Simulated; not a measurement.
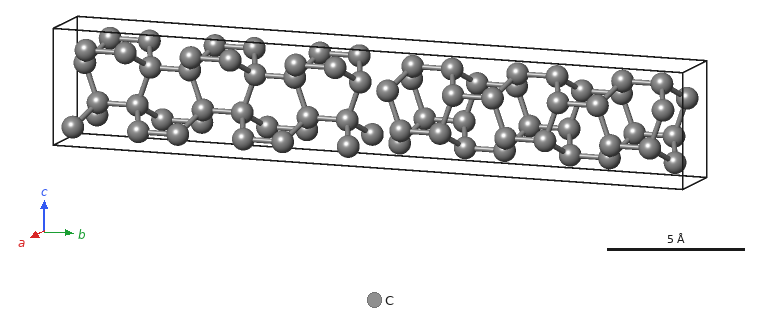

Fig. 1: The structure as given in the input (ball-and-stick view of the cell 4 times as large as that of the calculation, set on its symmetry axes, seen slightly off an axis). An atom can appear more than once, as a periodic image. Near neighbours in the periodic cell (some may lie outside the picture): C has 3 C at 1.54 Å; C has 4 C at 1.54 Å.

# Single-point calculation, with input and output: C

C (Fmm2, 12 atoms in the cell), computed with DFT r2SCAN, scalar-relativistic, plane waves, PAW, no spin polarisation.

The structure derives from an entry of the Crystallography Open Database. It belongs to a series of runs on one base structure; here: the crystal above the cut slid by 0.5 of the vector 1 a1 + 1 a2 (4.368 Å). Figures and captions count atoms from 1; the log counts them from 0 in places.

Output
```
Warning: crystal.symmetry: narrowed to the stabiliser of the k-point mesh — unitary ops 4 → 2; excluded 2 operations that carry a point of the 10×10×2 mesh (shift [0, 0, 0]) off the mesh (the run samples exactly the mesh kpoints.mp_grid names, as under crystal.symmetry.detect: false, and its converged state has the mesh's symmetry, not the crystal's; ε∞, the Born charges and the force constants of a linear response (`dielectric:` by the response, `phonons.method: dfpt`) are averaged over those of the crystal's operations that the state keeps within a tolerance, where `mesh_tensors`, `unaveraged_element` or `gamma_mean_max_change_ev_ang2` stands beside them; a row that `dielectric.field_direction` solves alone is averaged likewise, with nothing beside; a Γ-centred mesh of equal divisions is mapped onto itself by every operation and keeps the whole group, as does a half-shifted one under kpoints.further_shifts: images)
Engine: dft, aarch64-unknown-linux-gnu
Pseudopotentials: kind: paw
Pseudopotential: C, paw, valence charge 4, recommended cutoff 500 eV (meta_gga), C.paw
Functional definition: r2SCAN
  parameter k0 = 0.174
  parameter k1 = 0.065
  parameter a1 = 4.9479
  exchange = r2scan_x(k0 = k0, k1 = k1, a1 = a1)
  correlation = r2scan_c
Crystal: 12 atoms, lattice volume = 68.065 Å³
Basis set: ecut = 500 eV, 1739 PW (Γ), exchange–correlation on 80×80×384 points (64 copies of the dense FFT grid, shifted against one another)
Bands: 36, of which v1, the nominal top of the filled ones, is band 24 counted from 1 (23 counted from 0)
Symmetry: 2 space group operations
k-points: 62 of 200 (time reversal used)
Non-local potential: C, projectors of the file, l = 0: 2, l = 1: 2, l = 2: 1
PAW form: soft (Blöchl's): semilocal exchange-correlation on the pseudo side does not see the compensation charge
PAW frozen core: C, regenerated for the run's functional (the file was generated under x = pbe(κ = 0.804, μ = 0.2195149727645171), c = pbe(β = 0.06672455060314922))
PAW one-centre angular grid: C, 302 points (default); XC on 239 of its mesh's 2573 points in the sphere
Initial density: superposition of atomic densities (neutral atoms: chi_scale 0, normalization atom), corrected by the library's trained network
Initial wavefunctions: pseudopotential atomic-orbital guess
Functional: x = r2scan, c = r2scan; τ floored in thin density (d = 2e-4 eV/Å³)
SCF iter   1: F=—  HF=-3013.344317 eV  |F-HF|=—  |Δ(HF+E_count)|=         —  Δρ=1.26e-2  dr2=7.70e-2  dr2_τ=2.17e0  ethr=1.77e-3  ⟨swp⟩=6.1  Hψ=10021  notcnv=0  defer=152
preconditioner: auto → Kerker (q_TF=auto, 2.574 Å⁻¹)  [metal: Δε(μ)=0.020 eV  Ē_g=17.431 eV  σ=0.050 eV  W_gap=0.23  n_scr=10 (ndim 8)  ℏωp=31.2 eV  f_vac=0.000  D(μ)=1.71/eV (n_scr^D=8)]
SCF iter   2: F=—  HF=-3013.686204 eV  |F-HF|=—  |Δ(HF+E_count)|=   3.42e-1  Δρ=7.97e-3  dr2=3.61e-2  dr2_τ=8.30e-4  ethr=1.60e-4  ⟨swp⟩=2.1  Hψ=4612  notcnv=0  defer=356
SCF iter   3: F=—  HF=-3013.684596 eV  |F-HF|=—  |Δ(HF+E_count)|=   1.61e-3  Δρ=9.47e-4  dr2=8.10e-3  dr2_τ=2.35e-4  ethr=7.52e-5  ⟨swp⟩=2.9  Hψ=3010  notcnv=0  defer=356
SCF iter   4: F=—  HF=-3013.684271 eV  |F-HF|=—  |Δ(HF+E_count)|=   3.26e-4  Δρ=7.01e-4  dr2=4.56e-3  dr2_τ=6.64e-6  ethr=1.69e-5  ⟨swp⟩=1.0  Hψ=1876  notcnv=0  defer=356
SCF iter   5: F=—  HF=-3013.683596 eV  |F-HF|=—  |Δ(HF+E_count)|=   6.74e-4  Δρ=3.52e-4  dr2=4.65e-4  dr2_τ=4.72e-6  ethr=9.50e-6  ⟨swp⟩=2.0  Hψ=2205  notcnv=0  defer=356
SCF iter   6: F=—  HF=-3013.683537 eV  |F-HF|=—  |Δ(HF+E_count)|=   5.91e-5  Δρ=1.86e-4  dr2=2.60e-5  dr2_τ=3.05e-6  ethr=9.68e-7  ⟨swp⟩=2.1  Hψ=2414  notcnv=0  defer=356
SCF iter   7: F=—  HF=-3013.683532 eV  |F-HF|=—  |Δ(HF+E_count)|=   5.39e-6  Δρ=1.26e-4  dr2=1.00e-5  dr2_τ=1.36e-6  ethr=5.42e-8  ⟨swp⟩=2.1  Hψ=3329  notcnv=0  defer=356
SCF iter   8: F=—  HF=-3013.683531 eV  |F-HF|=—  |Δ(HF+E_count)|=   9.80e-7  Δρ=2.13e-5  dr2=5.06e-7  dr2_τ=3.91e-8  ethr=2.09e-8  ⟨swp⟩=2.6  Hψ=3091  notcnv=0  defer=356
SCF iter   9: F=-3013.683531 eV  HF=-3013.683531 eV  |F-HF|=6.87e-8  |Δ(HF+E_count)|=   2.92e-8  Δρ=6.57e-6  dr2=9.61e-8  dr2_τ=2.50e-9  ethr=2.08e-10  ⟨swp⟩=16.5  Hψ=16029  notcnv=0
SCF 1 converged in 9 iterations: F = -3013.683531 eV  dr2 = 9.61e-8
  greatest PAW one-centre occupation: 0.663 electrons in one spin orbital (limit 2), on the C atom at site 3 (counted from 0), in its partial waves of l = 0
SCF converged after 9 iterations
Free energy (F): -3013.683531 eV
Harris-Foulkes:  -3013.683531 eV  (|F-HF|=6.87e-8)
Internal energy: -3013.681542 eV  (E = F + TS)
E sigma→0 (E₀):  -3013.682536 eV
Entropy (-TS):   -0.001989 eV (-0.166 meV/atom)
Fermi energy:    13.635594 eV
--- Per-component energies (eV) ---
  E_band       = 187.863078
  E_kinetic    = 1102.695596
  E_local      = -714.732680  (includes V_loc(G=0)·N_el)
  E_nonlocal   = 316.025710
  E_hartree    = 156.624399
  E_xc         = -574.024391
  E_vxc        = -793.506901  (∫ρ·V_xc dr)
  E_paw        = -1207.991904  (= ΣΔE_a)
  E_vpaw       = -77.930850  (= ΣTr[D̂ρ^β])
  E_aug_tail   = 0.000049  (compensation charges beyond the density's cutoff)
  E_vtau       = 42.063416  (kinetic-family band-sum trace: ∫τ·v_τ [+ j·A + Jᵃ·Aᵃ] dr)
  E_ewald      = -2091.981035
  E_core_change = -0.297285  (= ΣΔE_core)
  E_smearing   = -0.001989  (= −TS)
  E_closure    = -0.000000  (closes the sum)
  Σ components = -3013.683531   (vs F -3013.683531, Δ=0.00e0)
--- Forces (eV/Å), atoms counted from 1 ---
  atom   1  C     -0.92790988    -0.53572902    -3.13094303
  atom   2  C      0.00238203     0.00137526    -0.10887395
  atom   3  C      0.03637582     0.02100159    -0.06744742
  atom   4  C      0.53912826     0.31126584     0.23691723
  atom   5  C      0.00841044     0.00485577    -0.03646476
  atom   6  C      0.33617615     0.19409139    -0.56116264
  atom   7  C     -0.92709283    -0.53525729     3.12800447
  atom   8  C      0.03784534     0.02185002     0.06830667
  atom   9  C      0.00400536     0.00231250     0.10742658
  atom  10  C      0.33844040     0.19539866     0.56063997
  atom  11  C      0.00968198     0.00558989     0.03650712
  atom  12  C      0.54255634     0.31324505    -0.23292257
  max |Σ_I F_I| component: 1.23e-5 eV/Å
--- Stress (GPa, compression-positive) ---
      -10.386618       6.525929       0.024446
        6.525929     -17.922112       0.014114
        0.024446       0.014114      36.947798
  P = ⅓ Tr σ = 2.8797 GPa (28.797 kbar)
--- Band table (eV; the first three rows and the last of 62) ---
  k-point 0: bands = ["-9.3887", "-8.5906", "-8.5680", "-6.2761", "-6.1617", "-3.4117", "-0.5965", "3.3980", "3.7540", "9.2850", "9.9050", "10.2272", "10.2627", "10.2711", "10.6935", "11.0647", "11.4700", "11.4787", "12.0651", "12.6151", "13.1656", "13.2173", "13.4083", "13.7897", "18.7688", "18.9870", "19.0237", "19.1127", "19.6006", "20.1502", "20.5860", "21.0906", "21.1155", "21.1295", "21.2312", "21.4509"]
  k-point 1: bands = ["-9.2181", "-9.1509", "-7.6167", "-7.5503", "-4.6266", "-4.5344", "0.7581", "1.0842", "6.3188", "6.7841", "10.1045", "10.2551", "10.5561", "10.7150", "10.7660", "11.2943", "11.7705", "11.8828", "12.3240", "12.4025", "12.8693", "12.9318", "13.3033", "13.5628", "18.6088", "18.8746", "19.3176", "19.3906", "19.9408", "19.9525", "20.3497", "20.3981", "21.2009", "21.2247", "21.4223", "21.4721"]
  k-point 2: bands = ["-9.1302", "-8.4031", "-8.2415", "-6.1320", "-5.8059", "-3.1973", "-0.3398", "3.4288", "4.1006", "8.9541", "9.0335", "9.2121", "9.7161", "9.7998", "10.0587", "10.3502", "10.4757", "10.7836", "11.4541", "11.7923", "12.1593", "12.2968", "12.8936", "13.8441", "18.3343", "18.9927", "19.4859", "19.7316", "20.1495", "20.4512", "20.7630", "21.1079", "21.4573", "21.8620", "22.1141", "22.2792"]
  k-point 61: bands = ["-4.0750", "-3.3448", "-3.3234", "-1.9474", "-1.6356", "-1.3829", "-0.6253", "-0.5874", "1.0507", "1.2555", "1.5675", "3.1179", "3.9405", "6.7931", "6.7956", "7.0202", "7.1880", "7.7699", "8.1149", "8.1209", "8.8776", "9.9237", "9.9605", "10.0918", "16.7540", "18.2134", "18.8849", "19.5112", "20.4938", "20.6908", "21.1290", "21.4388", "22.4371", "22.8515", "22.8886", "22.8892"]
```

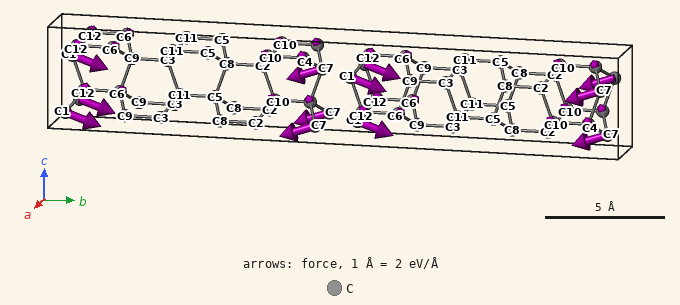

Fig. 2: Forces on the atoms as pink arrows (ball-and-stick view of the cell 4 times as large as that of the calculation, set on its symmetry axes, seen slightly off an axis; atoms are numbered from 1 in the order of the input); the smallest are left out. The largest act on C1, C7 (3.31 eV/Å). The geometry is not a stationary point of this energy.

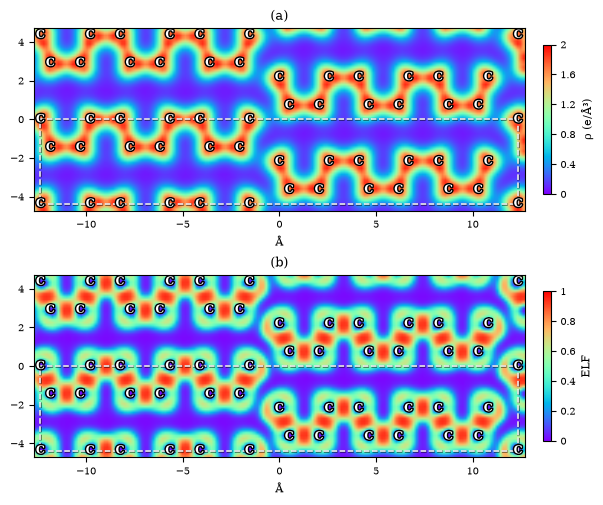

Fig. 3: (a) valence pseudo-density; (b) electron localisation function on the (100) plane of the conventional cell. Atoms in the plane: C. C–C (1.54 Å): ρ at the midpoint is about 1.6 e/Å³; the ELF peaks at about 0.95 between the atoms (a covalent bond). Away from the nuclei the density in this plane falls to 0.07 e/Å³ at its lowest. Core electrons are frozen (PAW), so the fields are smoothed inside the atomic spheres.

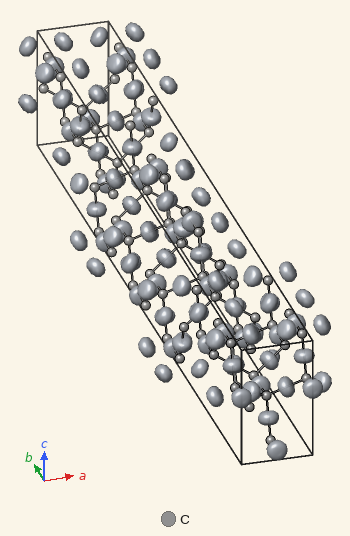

Fig. 4: Isosurface of the electron localisation function at 0.85 (grey), seen at an oblique angle. Core shells and regions of very low density are left out. Sticks mark near contacts. The outline is the cell set on symmetry axes. Profiles from the grid: C–C (1.54 Å): the ELF peaks at about 0.95 between the atoms, which marks a shared electron pair.

This output came from the following input.

Input
```yaml
crystal:
  lattice:
    - [-2.5220988435, 0.0, 0.0]
    - [-1.2610494218, -2.1842016693, 0.0]
    - [-1.8915741326, -1.0921008346, 12.3558]
  atoms:
    - { symbol: C, position: [-0.1354333333, -0.1354333333, 0.9375333333] }
    - { symbol: C, position: [0.1979, 0.1979, 0.2708666667] }
    - { symbol: C, position: [0.0312333333, 0.0312333333, 0.6042] }
    - { symbol: C, position: [0.6145666667, 0.6145666667, 0.1042] }
    - { symbol: C, position: [0.4479, 0.4479, 0.4375333333] }
    - { symbol: C, position: [0.2812333333, 0.2812333333, 0.7708666667] }
    - { symbol: C, position: [0.3020666667, 0.3020666667, 0.0625333333] }
    - { symbol: C, position: [0.1354, 0.1354, 0.3958666667] }
    - { symbol: C, position: [-0.0312666667, -0.0312666667, 0.7292] }
    - { symbol: C, position: [0.5520666667, 0.5520666667, 0.2292] }
    - { symbol: C, position: [0.3854, 0.3854, 0.5625333333] }
    - { symbol: C, position: [0.2187333333, 0.2187333333, 0.8958666667] }
basis:
  ecutwfc: 500
kpoints:
  mp_grid: { grid: [10, 10, 2] }
hamiltonian:
  xc: r2scan
scf:
  occupations: { method: gaussian, width: 0.05 }
output:
  forces: true
  stress: true
  eigenvalues: true
  write_density: true
  write_potential: true
  elf: true
  volumetric_format: npy
```

Launch command:
```bash
dft run input.yaml --threads 2 --pin off --max-ram 5120MiB --backend cpu --events-out ev --progress --plain --runs-dir out
```

Summary

```csv
quantity,value
outcome,converged
space group (tolerance 0.01 Å),Fmm2 (42)
electrons treated,48
free energy,−3013.6835 eV
Fermi energy,13.636 eV
gap on the k-point mesh,none (metallic)
pressure,2.88 GPa
largest force (length of the vector),3.309 eV/Å
hardware,"2 threads of Arm Neoverse V2, 24 GiB of memory available, shared host"
wall time,18 s (CPU time 36 s)
peak memory,0.51 GiB
```

Notes

Warnings of the run: the k-point mesh lowers the symmetry that the run can use.
